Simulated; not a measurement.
## Single-point calculation, with input and output: LiGe12

LiGe12 (defect cell, 13 atoms in the cell), computed with DFT LDA, scalar-relativistic, plane waves, PAW, PAW set soft_1, no spin polarisation.

The structure derives from an entry of the Crystallography Open Database. Figures and captions count atoms from 1; the log counts them from 0 in places.

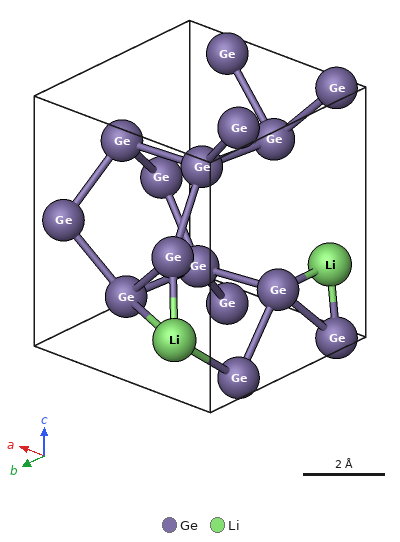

*The input geometry (ball-and-stick view of the cell of the calculation, seen at an oblique angle).*

Near neighbours in the crystal (not all of them lie inside the picture): Ge has 4 Ge at 2.46 to 2.49 Å and 1 Li at 1.86 to 3.01 Å; Ge has 4 Ge at 2.46 to 2.49 Å; Li has 7 Ge at 1.86 to 3.01 Å.

Input:
```yaml
crystal:
  lattice:
    - [5.8744514485, 0.0, 0.0]
    - [0.0, 5.8744514485, 0.0]
    - [0.0, 0.0, 6.9129473587]
  atoms:
    - { symbol: Ge, position: [0.0885462923, 0.0885462923, 0.0] }
    - { symbol: Ge, position: [0.4114537077, 0.5885462923, 0.75] }
    - { symbol: Ge, position: [0.9114537077, 0.9114537077, 0.5] }
    - { symbol: Ge, position: [0.5885462923, 0.4114537077, 0.25] }
    - { symbol: Ge, position: [0.171840098, 0.3702689561, 0.2556300397] }
    - { symbol: Ge, position: [0.1297310439, 0.671840098, 0.0056300397] }
    - { symbol: Ge, position: [0.828159902, 0.6297310439, 0.7556300397] }
    - { symbol: Ge, position: [0.8702689561, 0.328159902, 0.5056300397] }
    - { symbol: Ge, position: [0.671840098, 0.1297310439, 0.9943699603] }
    - { symbol: Ge, position: [0.6297310439, 0.828159902, 0.2443699603] }
    - { symbol: Ge, position: [0.328159902, 0.8702689561, 0.4943699603] }
    - { symbol: Ge, position: [0.3702689561, 0.171840098, 0.7443699603] }
    - { symbol: Li, position: [0.171840098, 0.0369356228, 0.2556300397] }
basis:
  ecutwfc: 420
kpoints:
  mp_grid: { grid: [4, 4, 4] }
hamiltonian:
  xc: lda
  pseudopotentials: { kind: paw, paw: { folder: soft_1 } }
scf:
  occupations: { method: gaussian, width: 0.05 }
output:
  forces: true
  stress: true
  eigenvalues: true
  write_density: true
  write_potential: true
  elf: true
  volumetric_format: npy
```

Run on 4 threads of Arm Neoverse N1, 98 GiB of memory available, shared host.

Launched with:
```bash
dft run input.yaml --threads 4 --pin off --max-ram 8192MiB --backend cpu --events-out ev --progress --plain --runs-dir out
```

What the program printed:
```
Warning: [file] the record states the generating functional pbe (its physics header spells it `PBE`), which answers neither for hamiltonian.xc's functional nor for the lda family's — results may be inconsistent (PPs are generated against a specific XC)
Warning: [file] the record states the generating functional pbe (its physics header spells it `PBE`), which answers neither for hamiltonian.xc's functional nor for the lda family's — results may be inconsistent (PPs are generated against a specific XC)
Engine: dft, aarch64-unknown-linux-gnu
Pseudopotentials: kind: paw
Pseudopotential: Ge, paw, valence charge 14, recommended cutoff 420 eV (normal), [file]
Pseudopotential: Li, paw, valence charge 3, recommended cutoff 420 eV (normal), [file]
Functional definition: SPW92
  exchange = slater_x
  correlation = pw_c
Crystal: 13 atoms, lattice volume = 238.560 Å³
Basis set: ecut = 420 eV, 4603 PW (Γ)
Bands: 103, of which v1, the nominal top of the filled ones, is band 86 counted from 1 (85 counted from 0)
Symmetry: 1 space group operations
Space group: P1 (ITA 1), of the structure as read, at distance tolerance 6.2e-5 Å
k-points: 36 of 64 (time reversal used)
Non-local potential: Ge, projectors of the file, l = 0: 2, l = 1: 2, l = 2: 3, l = 3: 1
Non-local potential: Li, projectors of the file, l = 0: 3, l = 1: 2, l = 2: 1
PAW form: soft (Blöchl's): semilocal exchange-correlation on the pseudo side does not see the compensation charge
PAW frozen core: Ge, regenerated for the run's functional, and the local potential with it (the file was generated under x = pbe(κ = 0.804, μ = 0.2195149727645171), c = pbe(β = 0.06672455060314922))
PAW one-centre angular grid: Ge, 590 points (default); XC on 64 Gauss nodes
PAW one-centre angular grid: Li, 110 points (default); XC on 64 Gauss nodes
Initial density: superposition of atomic densities (chi_scale 0.1, normalization cell, long waves kept (reshape's long-wave potential 0.04 eV rms))
Initial wavefunctions: pseudopotential atomic-orbital guess
Functional: x = slater, c = lda
SCF iter   1: F=—  HF=-50788.751698 eV  |F-HF|=—  |Δ(HF+E_count)|=         —  Δρ=4.02e-2  dr2=8.99e0  ethr=3.10e-3  ⟨swp⟩=5.8  Hψ=13034  notcnv=0  defer=20
preconditioner: auto → Kerker (q_TF=auto, 2.581 Å⁻¹)  [metal: Δε(μ)=0.014 eV  Ē_g=22.279 eV  σ=0.050 eV  W_gap=0.16  n_scr=80 (ndim 8)  ℏωp=31.3 eV  f_vac=0.000  D(μ)=4.16/eV (n_scr^D=26)]
SCF iter   2: F=—  HF=-50787.579478 eV  |F-HF|=—  |Δ(HF+E_count)|=    1.17e0  Δρ=2.57e-2  dr2=4.08e0  ethr=3.10e-3  ⟨swp⟩=2.0  Hψ=4518  notcnv=0  defer=384
SCF iter   3: F=—  HF=-50786.666125 eV  |F-HF|=—  |Δ(HF+E_count)|=   9.13e-1  Δρ=5.67e-3  dr2=1.54e-1  ethr=2.39e-3  ⟨swp⟩=2.9  Hψ=4375  notcnv=0  defer=384
SCF iter   4: F=—  HF=-50786.613708 eV  |F-HF|=—  |Δ(HF+E_count)|=   5.24e-2  Δρ=3.43e-3  dr2=4.24e-2  ethr=9.02e-5  ⟨swp⟩=2.1  Hψ=7122  notcnv=0  defer=381
SCF iter   5: F=—  HF=-50786.604143 eV  |F-HF|=—  |Δ(HF+E_count)|=   9.56e-3  Δρ=8.73e-4  dr2=5.60e-3  ethr=2.48e-5  ⟨swp⟩=2.0  Hψ=6665  notcnv=0  defer=382
SCF iter   6: F=—  HF=-50786.603267 eV  |F-HF|=—  |Δ(HF+E_count)|=   8.76e-4  Δρ=4.22e-4  dr2=6.24e-4  ethr=3.28e-6  ⟨swp⟩=2.0  Hψ=6410  notcnv=0  defer=382
SCF iter   7: F=—  HF=-50786.602975 eV  |F-HF|=—  |Δ(HF+E_count)|=   2.92e-4  Δρ=1.95e-4  dr2=1.39e-4  ethr=3.65e-7  ⟨swp⟩=2.0  Hψ=6374  notcnv=0  defer=382
SCF iter   8: F=—  HF=-50786.602920 eV  |F-HF|=—  |Δ(HF+E_count)|=   5.47e-5  Δρ=6.80e-5  dr2=2.40e-5  ethr=8.15e-8  ⟨swp⟩=2.0  Hψ=6373  notcnv=0  defer=382
SCF iter   9: F=—  HF=-50786.602911 eV  |F-HF|=—  |Δ(HF+E_count)|=   8.78e-6  Δρ=2.21e-5  dr2=2.75e-6  ethr=1.40e-8  ⟨swp⟩=2.0  Hψ=6593  notcnv=0  defer=382
SCF iter  10: F=—  HF=-50786.602911 eV  |F-HF|=—  |Δ(HF+E_count)|=   5.01e-7  Δρ=7.89e-6  dr2=2.25e-7  ethr=1.61e-9  ⟨swp⟩=2.0  Hψ=6410  notcnv=0  defer=382
SCF iter  11: F=-50786.602911 eV  HF=-50786.602911 eV  |F-HF|=6.92e-8  |Δ(HF+E_count)|=   8.99e-8  Δρ=3.98e-6  dr2=4.82e-8  ethr=5.85e-11  ⟨swp⟩=14.8  Hψ=29889  notcnv=0
SCF 1 converged in 11 iterations: F = -50786.602911 eV  dr2 = 4.82e-8
  greatest PAW one-centre occupation: 1.001 electrons in one spin orbital (limit 2), on the Li atom at site 12 (counted from 0), in its partial waves of l = 0
```

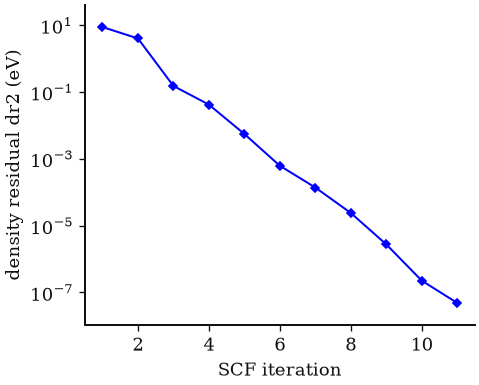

*Convergence of the self-consistent field: density residual dr2 against the SCF iteration.*

The residual falls at every step.

```
SCF converged after 11 iterations
Free energy (F): -50786.602911 eV
Harris-Foulkes:  -50786.602911 eV  (|F-HF|=6.92e-8)
Internal energy: -50786.594478 eV  (E = F + TS)
E sigma→0 (E₀):  -50786.598694 eV
Entropy (-TS):   -0.008433 eV (-0.649 meV/atom)
Fermi energy:    10.556978 eV
--- Per-component energies (eV) ---
  E_band       = -1608.316830
  E_kinetic    = 1151.410461
  E_local      = -24855.154865  (includes V_loc(G=0)·N_el)
  E_nonlocal   = 2623.315251
  E_hartree    = 11908.884197
  E_xc         = -876.816965
  E_vxc        = -812.593325  (∫ρ·V_xc dr)
  E_paw        = -23221.044093  (= ΣΔE_a)
  E_vpaw       = -3533.069924  (= ΣTr[D̂ρ^β])
  E_aug_tail   = 0.000445  (compensation charges beyond the density's cutoff)
  E_ewald      = -17540.088827
  E_core_change = 22.899918  (= ΣΔE_core)
  E_smearing   = -0.008433  (= −TS)
  E_closure    = 0.000000  (closes the sum)
  Σ components = -50786.602911   (vs F -50786.602911, Δ=0.00e0)
--- Forces (eV/Å), atoms counted from 1 ---
  atom   1  Ge    -1.42859610     1.09978883    -5.05051284
  atom   2  Ge    -0.05604266     0.09173001    -0.05297174
  atom   3  Ge    -0.72308483    -0.18911680     0.46380541
  atom   4  Ge     0.20107933    -0.00418665    -0.02847508
  atom   5  Ge     0.03317999     3.75546693     0.03665083
  atom   6  Ge     0.08106868    -0.27685737     0.08510802
  atom   7  Ge     0.06201325     0.08732561     0.07966022
  atom   8  Ge    -0.07077535     0.00112607     0.09108911
  atom   9  Ge    -0.01206835     0.01920437    -0.16453427
  atom  10  Ge     0.03243131    -0.06200376    -0.18721358
  atom  11  Ge     0.93952197    -0.85236191     1.52465296
  atom  12  Ge    -0.04258781    -0.01699842    -0.03955284
  atom  13  Li     0.98386824    -3.65310066     3.24222944
  max |Σ_I F_I| component: 6.44e-5 eV/Å
--- Stress (GPa, compression-positive) ---
        3.198992      -0.486561       2.197229
       -0.486561       6.843190      -1.385133
        2.197229      -1.385132       9.366078
  P = ⅓ Tr σ = 6.4694 GPa (64.694 kbar)
--- Band table (eV; the first three rows and the last of 36) ---
  k-point 0: bands = ["-35.7245", "-14.9159", "-14.8998", "-14.8701", "-14.8416", "-14.8309", "-14.8269", "-14.8230", "-14.8148", "-14.8008", "-14.7945", "-14.7826", "-14.7747", "-14.7723", "-14.7658", "-14.7566", "-14.7510", "-14.7462", "-14.7349", "-14.7232", "-14.7141", "-14.7052", "-14.6957", "-14.6931", "-14.6853", "-14.6767", "-14.6713", "-14.6682", "-14.6610", "-14.6521", "-14.6515", "-14.6444", "-14.6300", "-14.6261", "-14.6209", "-14.6140", "-14.6032", "-14.5977", "-14.5940", "-14.5824", "-14.5813", "-14.5699", "-14.5684", "-14.5463", "-14.5424", "-14.5372", "-14.5318", "-14.5261", "-14.5171", "-14.5049", "-14.5006", "-14.4993", "-14.4926", "-14.4840", "-14.4756", "-14.4724", "-14.4561", "-14.4532", "-14.4450", "-14.4320", "-14.4012", "-3.1755", "-0.8423", "-0.6379", "0.2130", "0.7406", "0.8050", "0.8530", "3.1212", "3.4862", "3.6004", "3.7528", "4.1298", "5.4379", "5.7575", "5.7888", "5.9345", "6.2794", "6.6243", "6.6918", "7.7915", "8.3866", "8.5191", "8.5647", "9.0184", "10.6963", "11.0914", "11.2102", "11.8890", "12.8588", "13.1077", "13.3730", "13.3997", "13.8518", "13.8915", "14.3150", "14.4730", "15.4764", "15.6022", "15.9957", "16.0928", "16.3270", "16.6558"]
  k-point 1: bands = ["-35.7245", "-14.9160", "-14.9000", "-14.8708", "-14.8437", "-14.8305", "-14.8264", "-14.8227", "-14.8142", "-14.8033", "-14.7928", "-14.7838", "-14.7753", "-14.7685", "-14.7635", "-14.7555", "-14.7498", "-14.7440", "-14.7337", "-14.7258", "-14.7141", "-14.7058", "-14.6962", "-14.6924", "-14.6834", "-14.6795", "-14.6738", "-14.6670", "-14.6615", "-14.6557", "-14.6497", "-14.6474", "-14.6318", "-14.6272", "-14.6190", "-14.6097", "-14.6046", "-14.6011", "-14.5919", "-14.5852", "-14.5774", "-14.5715", "-14.5687", "-14.5500", "-14.5410", "-14.5324", "-14.5304", "-14.5245", "-14.5169", "-14.5072", "-14.5013", "-14.4996", "-14.4922", "-14.4856", "-14.4765", "-14.4704", "-14.4586", "-14.4513", "-14.4430", "-14.4319", "-14.4017", "-3.0080", "-1.7262", "0.1198", "0.3062", "0.4980", "0.8957", "1.3557", "2.4986", "3.0995", "3.7852", "4.0072", "4.0554", "4.9298", "5.1761", "6.3200", "6.5312", "6.8768", "7.1458", "7.2086", "7.3618", "8.0109", "8.2932", "8.4848", "8.7040", "11.0892", "11.5374", "11.5897", "11.9229", "12.0676", "12.2243", "12.2676", "12.6335", "13.5677", "14.2643", "15.0217", "15.1236", "15.4619", "15.8287", "15.9149", "15.9541", "16.0817", "16.3549"]
  k-point 2: bands = ["-35.7245", "-14.9161", "-14.9003", "-14.8716", "-14.8452", "-14.8308", "-14.8260", "-14.8222", "-14.8137", "-14.8025", "-14.7957", "-14.7817", "-14.7764", "-14.7668", "-14.7590", "-14.7552", "-14.7490", "-14.7415", "-14.7340", "-14.7270", "-14.7144", "-14.7047", "-14.6979", "-14.6912", "-14.6862", "-14.6772", "-14.6764", "-14.6671", "-14.6606", "-14.6576", "-14.6523", "-14.6498", "-14.6311", "-14.6271", "-14.6156", "-14.6124", "-14.6049", "-14.6027", "-14.5917", "-14.5853", "-14.5771", "-14.5722", "-14.5674", "-14.5520", "-14.5401", "-14.5322", "-14.5276", "-14.5200", "-14.5180", "-14.5074", "-14.5041", "-14.5009", "-14.4910", "-14.4870", "-14.4776", "-14.4677", "-14.4616", "-14.4495", "-14.4418", "-14.4315", "-14.4023", "-2.5273", "-2.4995", "0.2345", "0.4118", "0.8031", "0.8495", "1.8029", "1.8976", "3.2704", "3.4397", "3.9483", "4.0004", "4.9036", "4.9481", "6.4119", "6.5548", "7.2930", "7.4342", "7.5285", "7.5928", "8.3000", "8.3729", "8.5529", "8.7665", "10.0217", "10.3733", "10.9583", "11.1695", "12.7041", "12.9811", "13.0761", "13.1885", "13.8024", "13.9730", "14.2521", "14.3091", "15.1457", "15.2731", "15.3716", "15.3875", "16.6949", "16.8917"]
  k-point 35: bands = ["-35.7245", "-14.9197", "-14.8823", "-14.8627", "-14.8484", "-14.8291", "-14.8242", "-14.8189", "-14.8023", "-14.7939", "-14.7925", "-14.7839", "-14.7781", "-14.7719", "-14.7649", "-14.7556", "-14.7385", "-14.7305", "-14.7235", "-14.7214", "-14.7158", "-14.7109", "-14.7058", "-14.6998", "-14.6930", "-14.6813", "-14.6704", "-14.6673", "-14.6558", "-14.6504", "-14.6394", "-14.6349", "-14.6256", "-14.6237", "-14.6125", "-14.6040", "-14.6013", "-14.5994", "-14.5885", "-14.5842", "-14.5768", "-14.5694", "-14.5648", "-14.5552", "-14.5462", "-14.5428", "-14.5297", "-14.5259", "-14.5236", "-14.5193", "-14.5077", "-14.5011", "-14.4936", "-14.4860", "-14.4838", "-14.4788", "-14.4705", "-14.4639", "-14.4436", "-14.4386", "-14.4243", "-1.1457", "-1.0461", "-0.9682", "-0.9230", "-0.0292", "0.0357", "0.0819", "0.1434", "4.5912", "4.8791", "5.0071", "5.0396", "6.5664", "6.7613", "6.8140", "6.8292", "7.7206", "8.0154", "8.1061", "8.1830", "8.2767", "8.4975", "8.5590", "8.5903", "10.2920", "10.6250", "10.7414", "10.8390", "11.3475", "11.3649", "11.4939", "11.5477", "13.3578", "13.4349", "13.7335", "13.7393", "14.6318", "14.8957", "15.0196", "15.0777", "15.6491", "15.7433"]
```

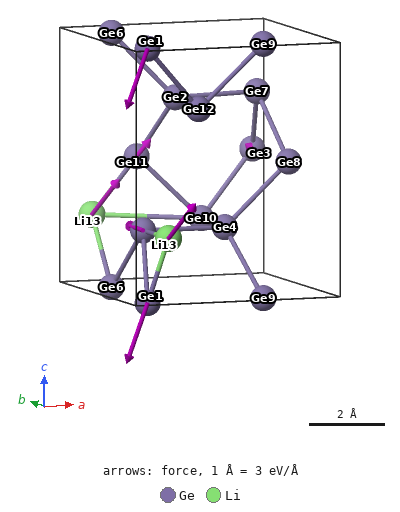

*Forces on the atoms as pink arrows (ball-and-stick view of the cell of the calculation, seen slightly off an axis; atoms are numbered from 1 in the order of the input); the smallest are left out.*

The largest act on Ge1 (5.36 eV/Å); Li13 (4.98 eV/Å); Ge5 (3.76 eV/Å); Ge11 (1.98 eV/Å). The geometry is not a stationary point of this energy.

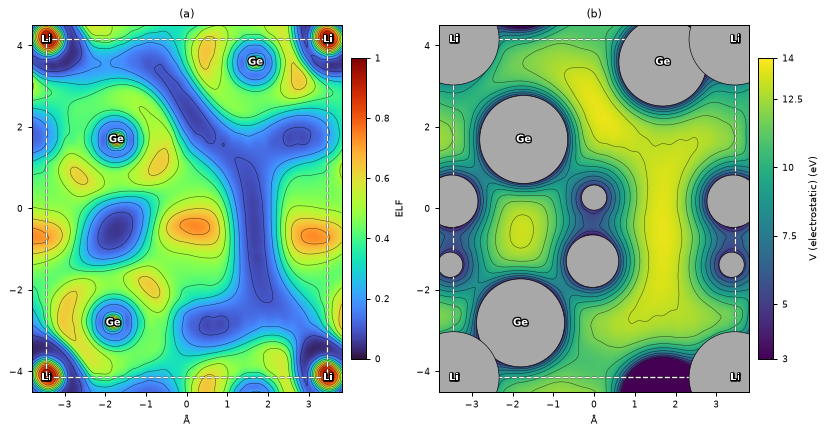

*(a) electron localisation function; (b) electrostatic potential (local pseudopotential plus Hartree) felt by an electron on the (110) plane of the calculation cell. Grey discs, where drawn, cover atomic cores.*

Li–Ge (1.86 Å): the ELF is about 0.55 at the midpoint; no localised pair between them. Li–Ge (2.13 Å): the ELF is about 0.60 at the midpoint; no localised pair between them. The strong features right at Ge and Li lie inside the PAW spheres (semicore, d or f shells) and say nothing about bonding. Outside the cores the potential energy rises away from the atoms and is highest about 2.0 Å from the nearest atoms; outside the discs it spans about 10 eV, and its zero is arbitrary. In a PAW calculation such maps are meaningful between the atoms, not at the nuclei.

Results in brief:

- outcome: converged
- electrons treated: 171
- free energy: −50786.6029 eV
- Fermi energy: 10.557 eV
- gap on the k-point mesh: none (metallic)
- pressure: 6.47 GPa
- largest force (length of the vector): 5.363 eV/Å
- wall time: 72 s (CPU time 4.8 min)
- peak memory: 1.1 GiB

Warnings of the run: the PAW datasets were made with another functional.
